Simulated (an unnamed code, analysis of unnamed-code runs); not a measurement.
**V_F (+1) in a 192-atom cell of ScOF (P2_1/c)**

One charge state (+1) of a vacancy in ScOF (P2_1/c), run in a cell of 192 host atoms with 1 F taken out.

Calculated with the unnamed code; plane-wave PAW DFT, PBEsol; relaxation and single points of a defect supercell at fixed charge in a uniform background.

## (1) The starting structure

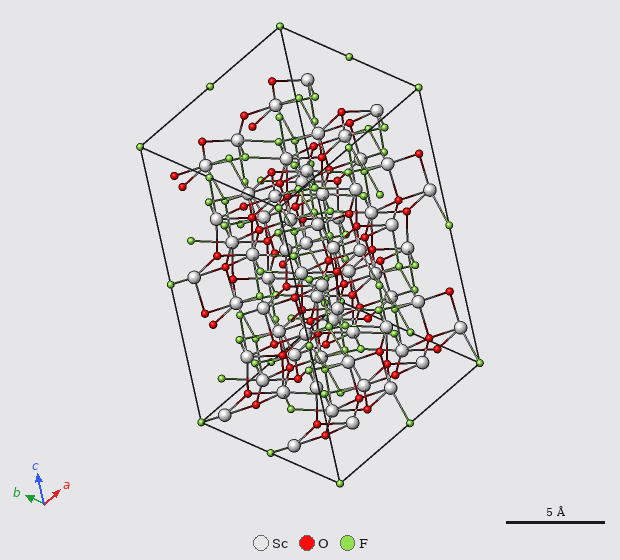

The cell as given, slightly off an axis (scandium white, oxygen red, fluorine green). Bonds to atoms that aren't drawn are left out. Some periodic images of atoms are drawn too.

The cell holds 191 atoms: 64 Sc, 64 O and 63 F. Its edges and angles: a = 14.621 Å, b = 13.329 Å, c = 14.536 Å, α = 63.1°, β = 66.0°, γ = 62.5°. It derives from ScOF (space group P2_1/c). Nearest the centre at fractional (0.511, 0.319, 0.653): Sc30 at 2.12 Å, Sc103 at 2.19 Å, Sc121 at 2.26 Å, O131 at 2.54 Å, F46 at 2.56 Å, F48 at 2.72 Å, F119 at 2.72 Å, F138 at 2.76 Å. The cell carries charge +1.

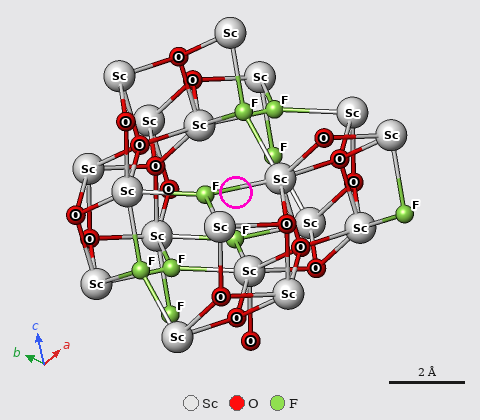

The atoms within 5 Å of the centre. A ring marks the centre wherever it is empty.

The host's dielectric constants go in as inputs: (3.33, 4.06, 3.96) along x, y and z for the electrons alone, principal values (9.11, 14.46, 15.47) with the ions, computed on the host (DFPT, PBEsol).

The cell's shortest repeat is 13.3 Å.

## (2) Relaxation, PBEsol

Each atom starts 0.08 Å or so off its site in a random direction. Forces are taken at the zone centre alone. The cell holds 1 electron fewer than the neutral one, with a uniform background that keeps it neutral on the whole.

File qp1.relax_smeared/input.yaml:

```yaml
crystal:
  lattice:
    - [-0.89924735, 5.12449098, 5.13529318]
    - [4.25451487, 0.0, 5.12971435]
    - [5.15376223, 5.12449098, -0.00557883]
  atoms:
    - { symbol: Sc, position: [0.03416327, 0.25387124, 0.43785756] }
    - { symbol: Sc, position: [0.53416327, 0.75387124, 0.93785756] }
    - { symbol: Sc, position: [0.43785756, 0.77410792, 0.53416327] }
    - { symbol: Sc, position: [0.93785756, 0.27410792, 0.03416327] }
    - { symbol: Sc, position: [0.46583673, 0.24612876, 0.06214244] }
    - { symbol: Sc, position: [0.96583673, 0.74612876, 0.56214244] }
    - { symbol: Sc, position: [0.06214244, 0.72589208, 0.96583673] }
    - { symbol: Sc, position: [0.56214244, 0.22589208, 0.46583673] }
    - { symbol: O, position: [0.10722474, 0.90471871, 0.63898191] }
    - { symbol: O, position: [0.60722474, 0.40471871, 0.13898191] }
    - { symbol: O, position: [0.13898191, 0.34907464, 0.10722474] }
    - { symbol: O, position: [0.63898191, 0.84907464, 0.60722474] }
    - { symbol: O, position: [0.39277526, 0.59528129, 0.86101809] }
    - { symbol: O, position: [0.89277526, 0.09528129, 0.36101809] }
    - { symbol: O, position: [0.36101809, 0.15092536, 0.39277526] }
    - { symbol: O, position: [0.86101809, 0.65092536, 0.89277526] }
    - { symbol: F, position: [0.02179534, 0.63726513, 0.30546763] }
    - { symbol: F, position: [0.52179534, 0.13726513, 0.80546763] }
    - { symbol: F, position: [0.30546763, 0.5354719, 0.52179534] }
    - { symbol: F, position: [0.80546763, 0.0354719, 0.02179534] }
    - { symbol: F, position: [0.47820466, 0.86273487, 0.19453237] }
    - { symbol: F, position: [0.97820466, 0.36273487, 0.69453237] }
    - { symbol: F, position: [0.19453237, 0.9645281, 0.97820466] }
    - { symbol: F, position: [0.69453237, 0.4645281, 0.47820466] }
  supercell: [2, 2, 2]
  defects: [{ vacancy: 136 }]
total_charge: 1
basis:
  ecutwfc: 420
  xc_grid: 2
hamiltonian:
  xc: pbesol
kpoints:
  mp_grid: { grid: [1, 1, 1] }
scf:
  occupations: { method: fermi_dirac, width: 0.01 }
  max_iter: 80
output:
  forces: true
  charged_corrections:
    epsilon: [[3.33, 0.0, -0.09], [0.0, 4.06, 0.0], [-0.09, 0.0, 3.96]]
    static_epsilon: [[9.23, 0.0, -0.78], [0.0, 15.47, 0.0], [-0.78, 0.0, 14.34]]
relax:
  f_tol: 0.01
  max_steps: 80
  random_displacement: { amplitude: 0.08, seed: 7 }
checkpoint:
  write: "../qp1.relax_smeared.run"
  compress: false
  write_wavefunctions: true
  write_every: 100000
```

Launch:

```console
$ dft run input.yaml --threads 12 --pin off --max-ram 56524MiB --backend cuda --events-out ev --progress --plain --runs-dir out
```

Numbers of over 12 decimals in the logs are rounded to 6 here.

Log:

```text
[... repeated set-up lines and file paths are left out, and long positions are rounded to six places ...]
Engine: dft, aarch64-unknown-linux-gnu
Pseudopotentials: kind: paw
Pseudopotential: Sc, paw, valence charge 11, recommended cutoff 420 eV (normal), Sc.paw
Pseudopotential: O, paw, valence charge 6, recommended cutoff 420 eV (normal), O.paw
Pseudopotential: F, paw, valence charge 7, recommended cutoff 420 eV (normal), F.paw
Functional definition: PBEsol
  exchange = pbesol_x
  correlation = pbesol_c
[...]
Crystal: 191 atoms, lattice volume = 2169.592 Å³
Basis set: ecut = 420 eV, 42431 PW (Γ), exchange–correlation on 200×180×200 points (8 copies of the dense FFT grid, shifted against one another)
Bands: 955, of which v1, the nominal top of the filled ones, is band 764 counted from 1 (763 counted from 0)
Symmetry: 1 space group operations
k-points: 1
Non-local potential: Sc, projectors of the file, l = 0: 3, l = 1: 2, l = 2: 3, l = 3: 1
Non-local potential: O, projectors of the file, l = 0: 2, l = 1: 2, l = 2: 1
Non-local potential: F, projectors of the file, l = 0: 2, l = 1: 2, l = 2: 1
PAW form: soft (Blöchl's): semilocal exchange-correlation on the pseudo side does not see the compensation charge
PAW frozen core: Sc, regenerated for the run's functional, and the local potential with it (the file was generated under x = pbe(κ = 0.804, μ = 0.219515), c = pbe(β = 0.066725))
PAW frozen core: O, regenerated for the run's functional, and the local potential with it (the file was generated under x = pbe(κ = 0.804, μ = 0.219515), c = pbe(β = 0.066725))
PAW frozen core: F, regenerated for the run's functional, and the local potential with it (the file was generated under x = pbe(κ = 0.804, μ = 0.219515), c = pbe(β = 0.066725))
PAW one-centre angular grid: Sc, 590 points (default); XC on 64 Gauss nodes
PAW one-centre angular grid: O, 110 points (default); XC on 64 Gauss nodes
PAW one-centre angular grid: F, 110 points (default); XC on 64 Gauss nodes
Initial density: superposition of atomic densities (neutral atoms scaled as one to the charged cell's electrons: chi_scale 0, normalization atom), corrected by the library's trained network
Initial wavefunctions: pseudopotential atomic-orbital guess
[...]
Functional: x = pbesol(κ = 0.804, μ = 0.123457), c = pbesol(β = 0.046)
SCF iter   1: F=—  HF=-221840.795845 eV  |F-HF|=—  |Δ(HF+E_count)|=         —  Δρ=1.56e-2  dr2=4.47e0  ethr=1.77e-3  ⟨swp⟩=5.0  Hψ=3399  notcnv=0  defer=88
preconditioner: auto → Resta (q_TF=auto, 2.573 Å⁻¹)  ε∞=3.9  [insulator: Δε(μ)=2.050 eV  Ē_g=17.460 eV  σ=0.010 eV  W_gap=1.00  n_scr=614 (ndim 8)  ℏωp=29.8 eV  f_vac=0.063  D(μ)=0.00/eV (n_scr^D=0)  ε∞_Penn≈3.9]
SCF iter   2: F=—  HF=-221839.808593 eV  |F-HF|=—  |Δ(HF+E_count)|=   9.87e-1  Δρ=4.94e-3  dr2=4.74e-1  ethr=2.93e-4  ⟨swp⟩=2.0  Hψ=1552  notcnv=0  defer=183
[...]
SCF iter   9: F=-221839.729406 eV  HF=-221839.729406 eV  |F-HF|=5.91e-7  |Δ(HF+E_count)|=   9.83e-6  Δρ=8.70e-6  dr2=1.62e-6  ethr=1.64e-10  ⟨swp⟩=4.0  Hψ=2490  notcnv=0
SCF 1 converged in 9 iterations: F = -221839.729406 eV  dr2 = 1.62e-6
  greatest PAW one-centre occupation: 0.998 electrons in one spin orbital (limit 2), on the Sc atom at site 0 (counted from 0), in its partial waves of l = 0
relax step   1: F+E_penalty+E_count = -221839.72940648 eV  Δ(F+E_penalty+E_count) = +0.000e0 eV  max|allowed force component| = 2.744e0 eV/Å  Δτ_max = 0.0000 Å  (9 SCF iters, dr2 threshold 2.50e-6 eV, accepted)
[... the SCF cycles and remarks between the steps are left out from here to the last step ...]
relax step   2: F+E_penalty+E_count = -221846.43603653 eV  Δ(F+E_penalty+E_count) = -6.707e0 eV  max|allowed force component| = 1.102e0 eV/Å  Δτ_max = 0.1976 Å  (7 SCF iters, dr2 threshold 1.00e-4 eV, accepted)
relax step   3: F+E_penalty+E_count = -221848.30138879 eV  Δ(F+E_penalty+E_count) = -1.865e0 eV  max|allowed force component| = 9.908e-2 eV/Å  Δτ_max = 0.1766 Å  (7 SCF iters, dr2 threshold 7.58e-5 eV, accepted)
relax step   4: F+E_penalty+E_count = -221848.31905340 eV  Δ(F+E_penalty+E_count) = -1.766e-2 eV  max|allowed force component| = 2.501e-2 eV/Å  Δτ_max = 0.0527 Å  (7 SCF iters, dr2 threshold 6.14e-7 eV, accepted)
[...]
SCF 5 converged in 6 iterations: F = -221848.319639 eV  dr2 = 7.71e-8
relax step   5: F+E_penalty+E_count = -221848.31963950 eV  Δ(F+E_penalty+E_count) = -5.861e-4 eV  max|allowed force component| = 6.397e-3 eV/Å  Δτ_max = 0.0108 Å  (6 SCF iters, accepted)
[...]
SCF converged after 6 iterations
[...]
- { symbol: O, position: [0.945377, 0.048473, 0.680409] }
    - { symbol: O, position: [0.678944, 0.074601, 0.699061] }
    - { symbol: O, position: [0.931056, 0.324956, 0.946057] }
    - { symbol: F, position: [0.757800, 0.071022, 0.901985] }
    - { symbol: F, position: [0.648152, 0.275941, 0.751346] }
    - { symbol: F, position: [0.901246, 0.018426, 0.511534] }
    - { symbol: F, position: [0.742781, 0.431442, 0.596349] }
    - { symbol: F, position: [0.990127, 0.181364, 0.846466] }
    - { symbol: F, position: [0.597654, 0.480888, 0.991406] }
    - { symbol: F, position: [0.845195, 0.231776, 0.740382] }
    - { symbol: Sc, position: [0.517374, 0.628417, 0.216862] }
    - { symbol: Sc, position: [0.766542, 0.877707, 0.469932] }
    - { symbol: Sc, position: [0.718929, 0.887009, 0.267971] }
    - { symbol: Sc, position: [0.969354, 0.637213, 0.016829] }
    - { symbol: Sc, position: [0.734243, 0.622817, 0.030460] }
    - { symbol: Sc, position: [0.982688, 0.873082, 0.281537] }
    - { symbol: Sc, position: [0.530335, 0.863697, 0.483428] }
    - { symbol: Sc, position: [0.781348, 0.613514, 0.232414] }
    - { symbol: O, position: [0.553227, 0.952068, 0.320214] }
    - { symbol: O, position: [0.804218, 0.702582, 0.069156] }
    - { symbol: O, position: [0.570099, 0.674269, 0.053086] }
    - { symbol: O, position: [0.818928, 0.925167, 0.304909] }
    - { symbol: O, position: [0.695228, 0.798923, 0.431628] }
    - { symbol: O, position: [0.946588, 0.548006, 0.180344] }
    - { symbol: O, position: [0.681144, 0.575889, 0.195468] }
    - { symbol: O, position: [0.929988, 0.825964, 0.447218] }
    - { symbol: F, position: [0.509895, 0.818568, 0.153489] }
    - { symbol: F, position: [0.754336, 0.569150, 0.403989] }
    - { symbol: F, position: [0.652343, 0.768725, 0.259872] }
    - { symbol: F, position: [0.903359, 0.517642, 0.010619] }
    - { symbol: F, position: [0.739622, 0.931518, 0.097000] }
    - { symbol: F, position: [0.989712, 0.682148, 0.347003] }
    - { symbol: F, position: [0.596190, 0.985048, 0.491031] }
    - { symbol: F, position: [0.846406, 0.731131, 0.241672] }
    - { symbol: Sc, position: [0.517426, 0.627862, 0.718852] }
    - { symbol: Sc, position: [0.767620, 0.877067, 0.968980] }
    - { symbol: Sc, position: [0.720912, 0.885057, 0.767674] }
    - { symbol: Sc, position: [0.968930, 0.637418, 0.516878] }
    - { symbol: Sc, position: [0.733140, 0.623261, 0.531031] }
    - { symbol: Sc, position: [0.983328, 0.873083, 0.780713] }
    - { symbol: Sc, position: [0.531382, 0.861309, 0.984022] }
    - { symbol: Sc, position: [0.781689, 0.612557, 0.732732] }
    - { symbol: O, position: [0.554773, 0.947104, 0.821095] }
    - { symbol: O, position: [0.803653, 0.702423, 0.569616] }
    - { symbol: O, position: [0.569376, 0.674160, 0.554044] }
    - { symbol: O, position: [0.819954, 0.924458, 0.803606] }
    - { symbol: O, position: [0.696755, 0.797598, 0.930999] }
    - { symbol: O, position: [0.946861, 0.547287, 0.680362] }
    - { symbol: O, position: [0.680531, 0.575401, 0.696293] }
    - { symbol: O, position: [0.930706, 0.825916, 0.945970] }
    - { symbol: F, position: [0.510899, 0.817686, 0.653110] }
    - { symbol: F, position: [0.761629, 0.568395, 0.902251] }
    - { symbol: F, position: [0.653547, 0.766353, 0.760623] }
    - { symbol: F, position: [0.902965, 0.519398, 0.508401] }
    - { symbol: F, position: [0.736174, 0.934118, 0.598080] }
    - { symbol: F, position: [0.989238, 0.681323, 0.847146] }
    - { symbol: F, position: [0.596603, 0.984460, 0.986587] }
    - { symbol: F, position: [0.848018, 0.732309, 0.738362] }
```

Elapsed: 8.5 s, on 1 × NVIDIA GB200 with 12 threads of Arm Neoverse V2, shared host; peak memory 2.7 GiB.

Relaxation path:

```csv
step,energy less that of the first step (eV),largest force component (eV/Å)
1,0.0000,2.7435
2,-6.7066,1.1016
3,-8.5720,0.0991
4,-8.5896,0.0250
5,-8.5902,0.0064
```

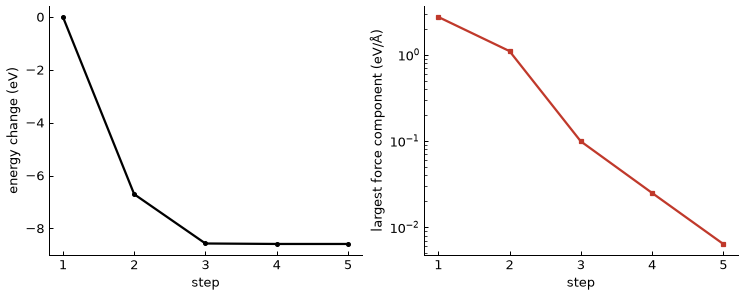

Energy and largest force along the relaxation.

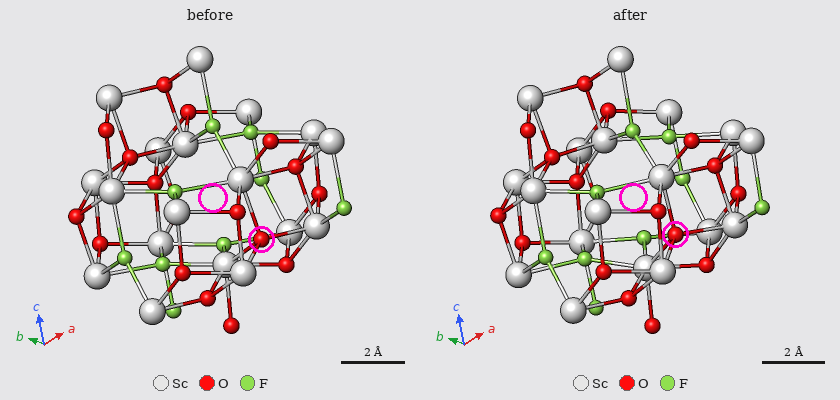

Before and after: the atoms that start within 5 Å of the centre. O131, which moves most, is ringed if it is among them. A ring with no atom in it marks the empty centre.

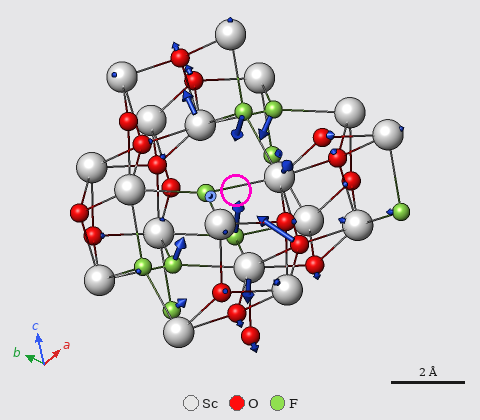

Displacements in the relaxation from the typed sites near the centre, exaggerated, the mean shift taken out; the longest in the cell stands for 0.26 Å. A ring marks the centre wherever it is empty.

The atoms that moved most (Å, from the sites as typed, ahead of the random displacement, the mean shift of all atoms taken out):

```csv
atom,dx,dy,dz,length
O131,0.254,0.013,0.067,0.263
F119,0.061,0.135,-0.197,0.246
F46,-0.028,-0.121,0.154,0.197
Sc30,0.132,0.086,0.027,0.160
F92,0.019,0.121,-0.099,0.157
F138,-0.022,-0.147,0.036,0.153
Sc103,-0.064,-0.112,0.077,0.150
Sc121,-0.012,0.061,-0.119,0.134
```

The largest force component ends at 0.0064 eV/Å, within the tolerance of 0.01 eV/Å. The energy fell by 8.59 eV, counted from the randomly displaced start.

Neighbours of the ideal centre at the end:

```
 atom  distance (Å)
 O131         2.283
 Sc30         2.284
Sc103         2.328
  F46         2.375
Sc121         2.383
 F119         2.491
  F92         2.617
  F48         2.631
 F138         2.636
```

## (3) Single point

This run also reports how far each state near the gap is spread.

File qp1.point/input.yaml:

```yaml
crystal:
  checkpoint: "../qp1.relax_smeared.run"
  host: checkpoint
total_charge: 1
basis:
  ecutwfc: 420
  xc_grid: 2
hamiltonian:
  xc: pbesol
kpoints:
  mp_grid: { grid: [1, 1, 1] }
scf:
  occupations: { method: fermi_dirac, width: 0.01 }
  max_iter: 80
output:
  forces: true
  eigenvalues: true
  charged_corrections:
    epsilon: [[3.33, 0.0, -0.09], [0.0, 4.06, 0.0], [-0.09, 0.0, 3.96]]
    static_epsilon: [[9.23, 0.0, -0.78], [0.0, 15.47, 0.0], [-0.78, 0.0, 14.34]]
    defect_position: [0.510898, 0.318633, 0.652734]
  eigenstates: { localisation: true }
  populations: true
  band_densities: [{ bands: [v1, v1] }, { bands: [c1, c1] }]
  write_density: true
  write_potential: true
  volumetric_format: npy
  elf: true
checkpoint:
  read: "../qp1.relax_smeared.run"
  write: "../qp1.point.run"
  compress: false
  write_wavefunctions: false
  write_every: 100000
```

Log:

```text
crystal.checkpoint: the structure is that of <dir>, a `relax` run, at its step 5: its result, under pbesol at a charge of 1 e; 191 atoms read, 0 with a starting moment; crystal.structure_sha256 for th [...]
[...]
Crystal: 191 atoms, lattice volume = 2169.592 Å³
Basis set: ecut = 420 eV, 42431 PW (Γ), exchange–correlation on 200×180×200 points (8 copies of the dense FFT grid, shifted against one another)
Bands: 955, of which v1, the nominal top of the filled ones, is band 764 counted from 1 (763 counted from 0)
[...]
SCF iter   2: F=-221848.319640 eV  HF=-221848.319640 eV  |F-HF|=7.39e-9  |Δ(HF+E_count)|=  1.75e-10  Δρ=7.69e-7  dr2=1.89e-8  ethr=5.05e-12  ⟨swp⟩=11.0  Hψ=7343  notcnv=0
SCF 1 converged in 2 iterations: F = -221848.319640 eV  dr2 = 1.89e-8
[...]
SCF converged after 2 iterations
Free energy (F): -221848.319640 eV
[...]
Fermi energy:    9.615705 eV
[...]
spilling = 0.002822 (of n_electrons = 1528.000000)
--- Band densities, each state counted as filled ---
[...]
```

Wall time 4.4 s (1 × NVIDIA GB200 with 12 threads); peak memory 2.3 GiB; 22 s of CPU time.

From eigenstates.tsv, first k-point; energies on the run's zero. The participation number counts the atoms that a state is spread over, of 191; bands count from 0.

```
spin  band  energy (eV)  occupation  participation  largest share on  share
both   758        7.341        2.00           40.6              O177   0.04
both   759        7.350        2.00           44.2               O59   0.06
both   760        7.374        2.00           31.6               O63   0.06
both   761        7.391        2.00           35.8              O159   0.05
both   762        7.394        2.00           38.5               O12   0.05
both   763        7.411        2.00           33.0               O83   0.05
both   764       11.818        0.00            9.9              Sc30   0.24
both   765       11.956        0.00           96.5              Sc30   0.03
both   766       12.042        0.00           77.9             Sc103   0.04
both   767       12.078        0.00           37.4              Sc30   0.10
both   768       12.096        0.00           60.5             Sc125   0.06
```

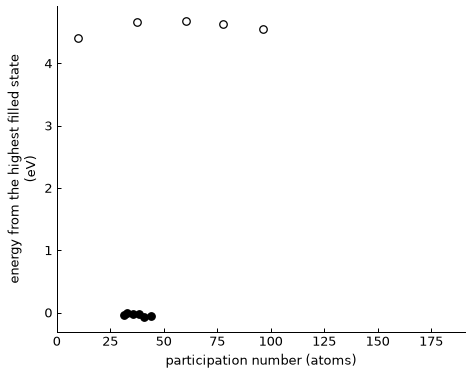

States next to the filling edge at the first k-point: energy against spread. Filled marks are occupied, open marks empty.

Under PBEsol at the zone centre alone, the highest filled state is spread over 33 of 191 atoms, and the lowest empty one, 4.41 eV above it, is spread over 10 of 191 atoms.

From the caveats of place-levels on the PBEsol run of this state at the zone centre alone, each cut to its opening words:

- charge +1: it parts from the run at its places by a charge that spreads by about 2.8 Å along one vector (2.2 Å or more is wide), by its potential at epsilon [[3.33, 0, [...]
- charge +1: its only k-point is the zone centre, where a defect's energies can be off by tenths of an eV or more
- charge +1: its displacements don't fall off away from the defect: farther atoms stand 0.011 Å off the host's places

## (4) Summary of results

| Property | Result |
| --- | --- |
| charge | +1 |
| total moment | none, the run has no spin polarisation |
| energy gained in the first finished relaxation of this state as set up | 8.59 eV, from the randomly displaced start |
| largest displacement from the ideal sites | 0.26 Å |
| atoms nearest to the centre | O 2.28, Sc 2.28, Sc 2.33, F 2.37, Sc 2.38, F 2.49 Å |
| highest filled state at the first k-point | spread over 33 of 191 atoms |
| lowest empty state at the first k-point | 4.41 eV above it, spread over 10 of 191 atoms |

At charge +1 the cell relaxes by 8.59 eV from its start (a figure that depends in part on that start) in its first finished relaxation; after the last one (PBEsol) atoms stand up to 0.26 Å from the ideal sites; at the first k-point the highest filled state is spread over 33 of 191 atoms and the lowest empty one lies 4.41 eV above it. place-levels (PBEsol) holds charge +1 at 0 μB, and puts (+1/0) at 3.75 eV above the valence top, with a gap of 4.55 eV. The energy fell by 8.590 eV from the randomly displaced start; against the sites as typed, O131 ends farthest off, by 0.26 Å, once the mean shift is taken out. Against a neutral run at the same places, place-levels reads the difference in charge as wide (2.76 Å where it is widest against the cell, wide from 2.17 Å); the carrier so read can be that of either run. Limits: sampling at the zone centre alone can move energies of charged and open-shell states by tenths of an eV or more in cells of this size; PBEsol makes the gap too small and tends to spread out bound carriers.

[Logs are printed without paths, hosts, clocks, repeated set-up lines and the standing remarks that a program may print on its own settings, such as how far it seeks lower states.]

[Hosts, paths, dates, database ids (printed as entryN), source tags and the programs' standing remarks are cut or masked in the printed files.]

[A defect's name tells the site on which it was built; relaxed atoms can leave that site.]

[For some hosts the program warned that the k-mesh of the response run may be too coarse for force constants and the static dielectric constant; such warnings are not shown here.]
